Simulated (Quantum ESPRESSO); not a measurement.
# Run report: Ba₄NaZrN₄, relaxation of cell and atoms (part 1 of 2)

Ba₄NaZrN₄ (P4/mmm, 10 atoms in the cell), computed with Kohn-Sham DFT of a periodic cell, BP86, JTH 2.0 PBE, no spin polarisation (Quantum ESPRESSO 7.5).

The structure was made by swapping elements on the sites of another compound; it need not be a known phase.

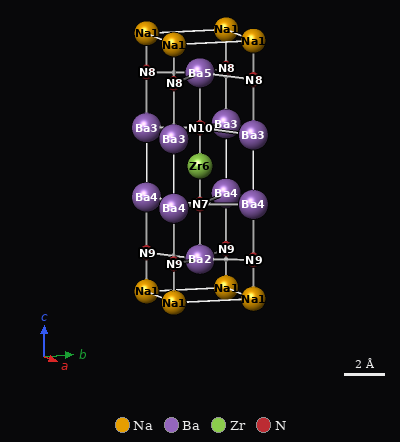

**Figure 1.** The structure as given in the input (ball-and-stick view of the cell of the calculation, seen slightly off an axis; atoms are numbered from 1 in the order of the input). An atom can appear more than once, as a periodic image. Near neighbours in the periodic cell (some may lie outside the picture): Na has 2 N at 1.98 Å; Ba has 5 N at 2.79 to 3.00 Å; Zr has 2 N at 1.95 Å; N has 5 Ba at 2.79 to 3.00 Å and 1 Zr at 1.95 Å; N has 5 Ba at 2.82 to 3.00 Å and 1 Na at 1.98 Å.

## Input file
```
&CONTROL
  calculation = 'vc-relax'
  prefix = 'pwscf'
  outdir = './tmp'
  pseudo_dir = './pseudo'
  tprnfor = .true.
  tstress = .true.
  disk_io = 'low'
  nstep = 40
  forc_conv_thr = 0.0004
  etot_conv_thr = 1d-05
/
&SYSTEM
  ibrav = 0
  nat = 10
  ntyp = 4
  ecutwfc = 40
  ecutrho = 240
  nbnd = 53
  input_dft = 'bp'
  occupations = 'smearing'
  smearing = 'fd'
  degauss = 0.00367493
/
&ELECTRONS
  conv_thr = 2d-09
  electron_maxstep = 120
  mixing_beta = 0.5
/
&IONS
  ion_dynamics = 'bfgs'
/
&CELL
  cell_dynamics = 'bfgs'
  press = 0
  press_conv_thr = 0.3
/
ATOMIC_SPECIES
Na    22.9898 Na.GGA_PBE-JTH.UPF
Ba   137.3270 Ba.GGA_PBE-JTH.UPF
Zr    91.2240 Zr.GGA_PBE-JTH.UPF
N     14.0070 N.GGA_PBE-JTH.UPF
CELL_PARAMETERS angstrom
   4.2342288300    0.0000000000    0.0000000000
   0.0000000000    4.2342288300    0.0000000000
   0.0000000000    0.0000000000   13.1210975500
ATOMIC_POSITIONS angstrom
Na     0.0000000000    0.0000000000    0.0000000000
Ba     2.1171144150    2.1171144150    1.8210640079
Ba     0.0000000000    0.0000000000    8.3253234056
Ba     0.0000000000    0.0000000000    4.7957741444
Ba     2.1171144150    2.1171144150   11.3000335421
Zr     2.1171144150    2.1171144150    6.5605487750
N      2.1171144150    2.1171144150    4.6137191783
N      0.0000000000    0.0000000000   11.1434724750
N      0.0000000000    0.0000000000    1.9776250750
N      2.1171144150    2.1171144150    8.5073783717
K_POINTS automatic
3 3 1 0 0 0
```

Run on 1 thread of AMD EPYC (Zen 5), 16 GiB of memory available, shared host.

Command:
```bash
OMP_NUM_THREADS=1 pw.x -in pw.in > pw.out
```

## What the program printed
```
This program is part of the open-source Quantum ESPRESSO suite
     for quantum simulation of materials; please cite
         "P. Giannozzi et al., J. Phys.:Condens. Matter 21 395502 (2009);
         "P. Giannozzi et al., J. Phys.:Condens. Matter 29 465901 (2017);
         "P. Giannozzi et al., J. Chem. Phys. 152 154105 (2020);
          URL
     in publications or presentations arising from this work. More details at

     file Na.GGA_PBE-JTH.UPF: wavefunction(s)  2S 3S 2P 3P renormalized
     file Ba.GGA_PBE-JTH.UPF: wavefunction(s)  5S 6S 5P 0P 5D 0D renormalized
     file Zr.GGA_PBE-JTH.UPF: wavefunction(s)  5S 5P 4D 0D renormalized
     file N.GGA_PBE-JTH.UPF: wavefunction(s)  0S 0P renormalized

     IMPORTANT: XC functional enforced from input :
     Exchange-correlation= BP
                           (   1   1   1   1   0   0   0)
     Any further DFT definition will be discarded
     Please, verify this is what you really want

     Message from routine setup:
     using ibrav=0 with symmetry is DISCOURAGED, use correct ibrav instead

     G-vector sticks info
     --------------------
     sticks:   dense  smooth     PW     G-vecs:    dense   smooth      PW
     Sum        1225     805    225                99667    54127    8021

     Using Slab Decomposition

     bravais-lattice index     =            0
     lattice parameter (alat)  =       8.0015  a.u.
     unit-cell volume          =    1587.5061 (a.u.)^3
     number of atoms/cell      =           10
     number of atomic types    =            4
     number of electrons       =        81.00
     number of Kohn-Sham states=           53
     kinetic-energy cutoff     =      40.0000  Ry
     charge density cutoff     =     240.0000  Ry
     scf convergence threshold =      2.0E-09
     mixing beta               =       0.5000
     number of iterations used =            8  plain     mixing
     energy convergence thresh.=      1.0E-05
     force convergence thresh. =      4.0E-04
     press convergence thresh. =      3.0E-01
     Exchange-correlation= BP
                           (   1   1   1   1   0   0   0)
     nstep                     =           40

     celldm(1)=   8.001533  celldm(2)=   0.000000  celldm(3)=   0.000000
     celldm(4)=   0.000000  celldm(5)=   0.000000  celldm(6)=   0.000000

     crystal axes: (cart. coord. in units of alat)
               a(1) = (   1.000000   0.000000   0.000000 )
               a(2) = (   0.000000   1.000000   0.000000 )
               a(3) = (   0.000000   0.000000   3.098816 )

     reciprocal axes: (cart. coord. in units 2 pi/alat)
               b(1) = (  1.000000  0.000000  0.000000 )
               b(2) = (  0.000000  1.000000  0.000000 )
               b(3) = (  0.000000  0.000000  0.322704 )

     PseudoPot. # 1 for Na read from file:
     Na.GGA_PBE-JTH.UPF
     Pseudo is Projector augmented-wave + core cor, Zval =  9.0
     Generated using ATOMPAW code
     Shape of augmentation charge: SINC**2
     Using radial grid of  969 points,  4 beta functions with:
                l(1) =   0
                l(2) =   0
                l(3) =   1
                l(4) =   1
     Q(r) pseudized with 0 coefficients

     PseudoPot. # 2 for Ba read from file:
     Ba.GGA_PBE-JTH.UPF
     Pseudo is Projector augmented-wave + core cor, Zval = 10.0
     Generated using ATOMPAW code
     Shape of augmentation charge: SINC**2
     Using radial grid of 1099 points,  6 beta functions with:
                l(1) =   0
                l(2) =   0
                l(3) =   1
                l(4) =   1
                l(5) =   2
                l(6) =   2
     Q(r) pseudized with 0 coefficients

     PseudoPot. # 3 for Zr read from file:
     Zr.GGA_PBE-JTH.UPF
     Pseudo is Projector augmented-wave + core cor, Zval = 12.0
     Generated using ATOMPAW code
     Shape of augmentation charge: BESSEL
     Using radial grid of 1072 points,  6 beta functions with:
                l(1) =   0
                l(2) =   0
                l(3) =   1
                l(4) =   1
                l(5) =   2
                l(6) =   2
     Q(r) pseudized with 0 coefficients

     PseudoPot. # 4 for N  read from file:
     N.GGA_PBE-JTH.UPF
     Pseudo is Projector augmented-wave + core cor, Zval =  5.0
     Generated using ATOMPAW code
     Shape of augmentation charge: SINC**2
     Using radial grid of  933 points,  4 beta functions with:
                l(1) =   0
                l(2) =   0
                l(3) =   1
                l(4) =   1
     Q(r) pseudized with 0 coefficients

     atomic species   valence    mass     pseudopotential
     Na                9.00    22.98980     Na( 1.00)
     Ba               10.00   137.32700     Ba( 1.00)
     Zr               12.00    91.22400     Zr( 1.00)
     N                 5.00    14.00700     N ( 1.00)

     16 Sym. Ops., with inversion, found

   Cartesian axes

     site n.     atom                  positions (alat units)
         1        Na     tau(   1) = (   0.0000000   0.0000000   0.0000000  )
         2        Ba     tau(   2) = (   0.5000000   0.5000000   0.4300816  )
         3        Ba     tau(   3) = (   0.0000000   0.0000000   1.9661959  )
         4        Ba     tau(   4) = (   0.0000000   0.0000000   1.1326204  )
         5        Ba     tau(   5) = (   0.5000000   0.5000000   2.6687347  )
         6        Zr     tau(   6) = (   0.5000000   0.5000000   1.5494082  )
         7        N      tau(   7) = (   0.5000000   0.5000000   1.0896244  )
         8        N      tau(   8) = (   0.0000000   0.0000000   2.6317596  )
         9        N      tau(   9) = (   0.0000000   0.0000000   0.4670567  )
        10        N      tau(  10) = (   0.5000000   0.5000000   2.0091919  )

     number of k points=     3  Fermi-Dirac smearing, width (Ry)=  0.0037
                       cart. coord. in units 2pi/alat
        k(    1) = (   0.0000000   0.0000000   0.0000000), wk =   0.2222222
        k(    2) = (   0.0000000   0.3333333   0.0000000), wk =   0.8888889
        k(    3) = (   0.3333333   0.3333333   0.0000000), wk =   0.8888889

     Dense  grid:    99667 G-vectors     FFT dimensions: (  40,  40, 125)

     Smooth grid:    54127 G-vectors     FFT dimensions: (  36,  36, 100)

     Check: negative core charge=   -0.000014

     Initial potential from superposition of free atoms

     starting charge      80.9216, renormalised to      81.0000

     negative rho (up, down):  1.962E-01 0.000E+00
     Starting wfcs are  130 randomized atomic wfcs

     Self-consistent Calculation

     iteration #  1     ecut=    40.00 Ry     beta= 0.50
     Davidson diagonalization with overlap
     ethr =  1.00E-02,  avg # of iterations =  2.0

     negative rho (up, down):  2.186E-01 0.000E+00

     total energy              =   -2283.41033218 Ry
     estimated scf accuracy    <       7.13750238 Ry

     iteration #  2     ecut=    40.00 Ry     beta= 0.50
     Davidson diagonalization with overlap
     ethr =  8.81E-03,  avg # of iterations =  5.0

     negative rho (up, down):  2.228E-01 0.000E+00

     total energy              =   -2278.27280642 Ry
     estimated scf accuracy    <     114.94711973 Ry

     iteration #  3     ecut=    40.00 Ry     beta= 0.50
     Davidson diagonalization with overlap
     ethr =  8.81E-03,  avg # of iterations =  6.0

     negative rho (up, down):  2.287E-01 0.000E+00

     total energy              =   -2281.72382139 Ry
     estimated scf accuracy    <      87.48872655 Ry

     iteration #  4     ecut=    40.00 Ry     beta= 0.50
     Davidson diagonalization with overlap
     ethr =  8.81E-03,  avg # of iterations =  3.3

     negative rho (up, down):  2.317E-01 0.000E+00

     total energy              =   -2286.81375716 Ry
     estimated scf accuracy    <       0.89941314 Ry

     iteration #  5     ecut=    40.00 Ry     beta= 0.50
     Davidson diagonalization with overlap
     ethr =  1.11E-03,  avg # of iterations =  5.7

     negative rho (up, down):  2.349E-01 0.000E+00

     total energy              =   -2286.84656999 Ry
     estimated scf accuracy    <       0.45681347 Ry

     iteration #  6     ecut=    40.00 Ry     beta= 0.50
     Davidson diagonalization with overlap
     ethr =  5.64E-04,  avg # of iterations =  1.7

     negative rho (up, down):  2.383E-01 0.000E+00

     total energy              =   -2286.82322324 Ry
     estimated scf accuracy    <       0.36917274 Ry

     iteration #  7     ecut=    40.00 Ry     beta= 0.50
     Davidson diagonalization with overlap
     ethr =  4.56E-04,  avg # of iterations =  3.3

     negative rho (up, down):  2.383E-01 0.000E+00

     total energy              =   -2286.83781682 Ry
     estimated scf accuracy    <       0.25709742 Ry

     iteration #  8     ecut=    40.00 Ry     beta= 0.50
     Davidson diagonalization with overlap
     ethr =  3.17E-04,  avg # of iterations =  1.0

     negative rho (up, down):  2.395E-01 0.000E+00

     total energy              =   -2286.84146201 Ry
     estimated scf accuracy    <       0.03058825 Ry

     iteration #  9     ecut=    40.00 Ry     beta= 0.50
     Davidson diagonalization with overlap
     ethr =  3.78E-05,  avg # of iterations =  8.3

     negative rho (up, down):  2.404E-01 0.000E+00

     total energy              =   -2286.83945602 Ry
     estimated scf accuracy    <       0.04101769 Ry

     iteration # 10     ecut=    40.00 Ry     beta= 0.50
     Davidson diagonalization with overlap
     ethr =  3.78E-05,  avg # of iterations =  2.0

     negative rho (up, down):  2.403E-01 0.000E+00

     total energy              =   -2286.84230612 Ry
     estimated scf accuracy    <       0.01946135 Ry

[... 261 further cycles ...]
     iteration # 15     ecut=    40.00 Ry     beta= 0.50
     Davidson diagonalization with overlap
     ethr =  2.52E-07,  avg # of iterations =  2.7

     negative rho (up, down):  2.407E-01 0.000E+00

     total energy              =   -2287.08550816 Ry
     estimated scf accuracy    <       0.00067288 Ry

     iteration # 16     ecut=    40.00 Ry     beta= 0.50
     Davidson diagonalization with overlap
     ethr =  2.52E-07,  avg # of iterations =  4.7

     negative rho (up, down):  2.407E-01 0.000E+00

     total energy              =   -2287.08552350 Ry
     estimated scf accuracy    <       0.00000294 Ry

     iteration # 17     ecut=    40.00 Ry     beta= 0.50
     Davidson diagonalization with overlap
     ethr =  3.63E-09,  avg # of iterations =  3.7

     negative rho (up, down):  2.407E-01 0.000E+00

     total energy              =   -2287.08552375 Ry
     estimated scf accuracy    <       0.00001727 Ry
```

The BP86 cell relaxation behind this (10 atoms in its input) took 13 min (wall time) on one thread of AMD EPYC 9R45 (Zen 5). The machine was shared with other jobs.
